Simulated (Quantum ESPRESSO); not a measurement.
# Collinear magnetic orders of MnSb with Quantum ESPRESSO, part 2 of 2

A self-consistent run ends on one state, which hangs on the start. Several orders of MnSb are started in Quantum ESPRESSO and their energies compared.

Quantum ESPRESSO 7.5; PBEsol; plane waves with GBRV 1.5 PBEsol potentials, no spin-orbit coupling.

So far, absolute magnetization (μB): step 2 (run 1, typed as ferro ++) 7.57.

**3. Run 2 (antiferro q=(0,1/2,0) +−−+) (continued)**

Spin moment in the atom's sphere by atom:

| atom | spin moment in the atom's sphere (μB) |
| --- | --- |
| Mn1 | 3.42 |
| Mn2 | -3.42 |
| Mn3 | -3.42 |
| Mn4 | 3.42 |
| Sb5 | 0.00 |
| Sb6 | 0.00 |
| Sb7 | 0.00 |
| Sb8 | 0.00 |

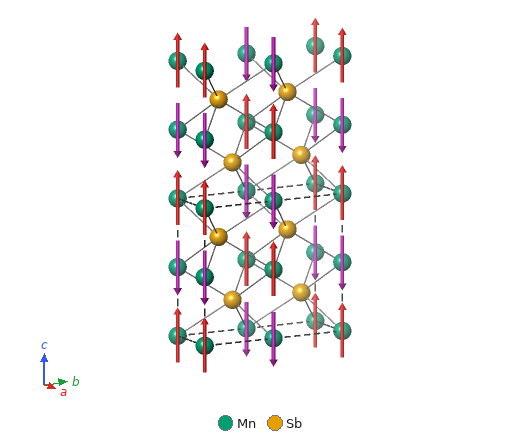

Spin moment in the atom's sphere as arrows, the longest 3.42 μB. Up and down stand for the sign. Arrows give size and sign along the axis of quantisation, drawn up and down the page. The two directions have two colours. Bonds to atoms that aren't drawn are left out. 1×1×2 cells are drawn. Some periodic images of atoms are drawn too.

Numbers from this step:

- smearing term TS: 0.1897 eV
- magnetization: 0 μB
- absolute magnetization: 14.86 μB
- final state: antiferromagnetic

**4. Start 3: antiferro q=(0,0,1/2) +−+−**

This order needs a doubled cell of 8 atoms.

pw.in

```
&CONTROL
  calculation = 'scf'
  prefix = 'pwscf'
  outdir = './tmp'
  pseudo_dir = './pseudo'
  disk_io = 'nowf'
/
&SYSTEM
  ibrav = 0
  celldm(1) = 8
  nat = 8
  ntyp = 3
  ecutwfc = 40
  ecutrho = 280
  nbnd = 74
  occupations = 'smearing'
  smearing = 'fd'
  degauss = 0.00734986
  nspin = 2
  starting_magnetization(1) = 0.2333
  starting_magnetization(2) = -0.2333
  starting_magnetization(3) = 0
/
&ELECTRONS
  conv_thr = 1.6d-08
  electron_maxstep = 150
  mixing_beta = 0.3
/
ATOMIC_SPECIES
Mn1    54.9380 mn_pbesol_v1.5.uspp.F.UPF
Mn2    54.9380 mn_pbesol_v1.5.uspp.F.UPF
Sb    121.7600 sb_pbesol_v1.4.uspp.F.UPF
CELL_PARAMETERS alat
   0.9779332694938    0.0000000000000    0.0000000000000
  -0.4889666347469    0.8469150545953    0.0000000000000
   0.0000000000000    0.0000000000000    2.7353785653958
ATOMIC_POSITIONS crystal
Mn1     0.0000000000    0.0000000000    0.0000000000
Mn2     0.0000000000    0.0000000000    0.5000000000
Mn1     0.0000000000    0.0000000000    0.2500000000
Mn2     0.0000000000    0.0000000000    0.7500000000
Sb      0.3333333333    0.6666666667    0.1250000000
Sb      0.3333333333    0.6666666667    0.6250000000
Sb      0.6666666667    0.3333333333    0.3750000000
Sb      0.6666666667    0.3333333333    0.8750000000
K_POINTS automatic
12 12 4 0 0 0
```

Run with:

```
> OMP_NUM_THREADS=1 mpirun -n 4 pw.x -nk 4 -in pw.in > pw.out
```

Log:

```text
     [... lines left out ...]
Program PWSCF v.7.5 starts
     [... lines left out ...]
     number of atoms/cell      =            8
     [... lines left out ...]
     number of electrons       =       120.00
     number of Kohn-Sham states=           74
     kinetic-energy cutoff     =      40.0000  Ry
     charge density cutoff     =     280.0000  Ry
     scf convergence threshold =      1.6E-08
     [... lines left out ...]
     12 Sym. Ops. (no inversion) found ( 6 have fractional translation)
     [... lines left out ...]
     number of k points=    57  Fermi-Dirac smearing, width (Ry)=  0.0073
     [... lines left out ...]
     iteration # 17     ecut=    40.00 Ry     beta= 0.30
     [... lines left out ...]
     Magnetic moment per site  (integrated on atomic sphere of radius R)
     atom   1 (R=0.272)  charge= 13.7130  magn=  3.3769
     atom   2 (R=0.272)  charge= 13.7130  magn= -3.3767
     atom   3 (R=0.272)  charge= 13.7130  magn=  3.3769
     atom   4 (R=0.272)  charge= 13.7130  magn= -3.3767
     atom   5 (R=0.272)  charge= 12.4619  magn= -0.1193
     atom   6 (R=0.272)  charge= 12.4619  magn=  0.1193
     atom   7 (R=0.272)  charge= 12.4766  magn= -0.0000
     atom   8 (R=0.272)  charge= 12.4766  magn= -0.0000
     [... lines left out ...]
     the Fermi energy is    12.0403 ev
!    total energy              =   -1582.67106241 Ry
     estimated scf accuracy    <          6.1E-09 Ry
     smearing contrib. (-TS)   =      -0.01350122 Ry
     [... lines left out ...]
     total magnetization       =     0.00 Bohr mag/cell
     absolute magnetization    =    14.79 Bohr mag/cell
     convergence has been achieved in  17 iterations
```

Run time: 6.8 min. Hardware: 4 MPI ranks of Intel Xeon at 2.70GHz, shared host; peak memory 1.4 GiB.

Spin moment in the atom's sphere by atom:

| atom | spin moment in the atom's sphere (μB) |
| --- | --- |
| Mn1 | 3.38 |
| Mn2 | -3.38 |
| Mn3 | 3.38 |
| Mn4 | -3.38 |
| Sb5 | -0.12 |
| Sb6 | 0.12 |
| Sb7 | 0.00 |
| Sb8 | 0.00 |

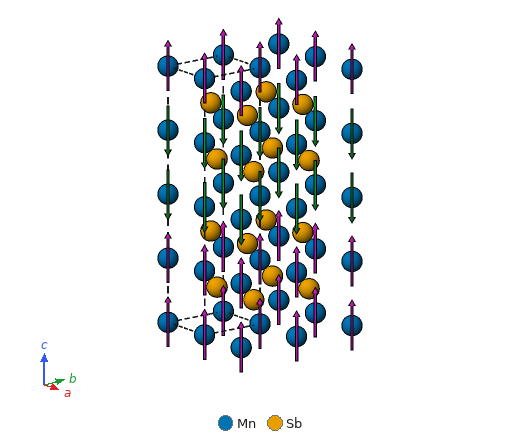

Spin moment in the atom's sphere as arrows, the longest 3.38 μB. Up and down stand for the sign. Arrows give size and sign along the axis of quantisation, drawn up and down the page. The two directions have two colours. 2×2×1 cells are drawn. Some periodic images of atoms are drawn too.

This step gave:

| Item | Value |
| --- | --- |
| smearing term TS | 0.1837 eV |
| magnetization | 0 μB |
| absolute magnetization | 14.79 μB |
| final state | antiferromagnetic |

**5. Ranking**

An order is kept where moments of 0.15 μB or more survive with the typed signs; meshes match where a doubled cell samples the same k points as the first cell.

Orders:

| start | final state | typed order kept | energy over the lowest (meV a seeded atom) | largest site moment (μB) | net moment (μB a cell of the first run) | mesh matched | CPU time (s) |
| --- | --- | --- | --- | --- | --- | --- | --- |
| ferro ++ | ferromagnetic | yes | 0 | 3.435 | 6.722 | yes | 570.9 |
| antiferro q=(0,1/2,0) +--+ | antiferromagnetic | yes | 101.8 | 3.416 | 0 | yes | 2618 |
| antiferro q=(0,0,1/2) +-+- | antiferromagnetic | yes | 44.1 | 3.377 | 0 | yes | 1619 |

**6. Couplings from the energies**

E = −Σ J e·e over ordered pairs of unit vectors, so each pair counts twice. As many shells are taken as there are differences of energy, so the couplings are solved for and no residual tests the model; further shells are folded in, and shells whose pairs keep their relative signs in all orders cancel and are not probed. Couplings from the energies:

| pair | distance (Å) | neighbours an atom | J (meV) |
| --- | --- | --- | --- |
| Mn-Mn | 2.895 | 2 | 22.05 |
| Mn-Mn | 4.14 | 6 | 1.694 |

**7. What came out**

```yaml
lowest_state_found: ferromagnetic (from ferro ++)
largest_site_moment: 3.44 μB
next_state_with_moments: antiferromagnetic, 44.1 meV a seeded atom higher
j_of_the_weightiest_shell: 22.0 meV
```

In words: The largest moment changes by 1.7 % between the kept orders, as for well localised moments. This is the lowest of 3 collinear or spinless starts, no proof of the ground state. Energies are free energies at an electronic temperature of 1160 K, which lowers moments and differences where the moments are itinerant.

[Logs and program files are shortened in this print: banners, set-up blocks, solver, clock and traceback lines can be left out without a mark of their own.]

[Logs are printed without paths, hosts, clocks, repeated set-up lines and the standing remarks that a program may print on its own settings, such as how far it seeks lower states.]

[Hosts, paths, dates, database ids (printed as entryN), source tags and the programs' standing remarks are cut or masked in the printed files.]

[Where a cell is said to come from a database of computed structures, the database is the Materials Project.]
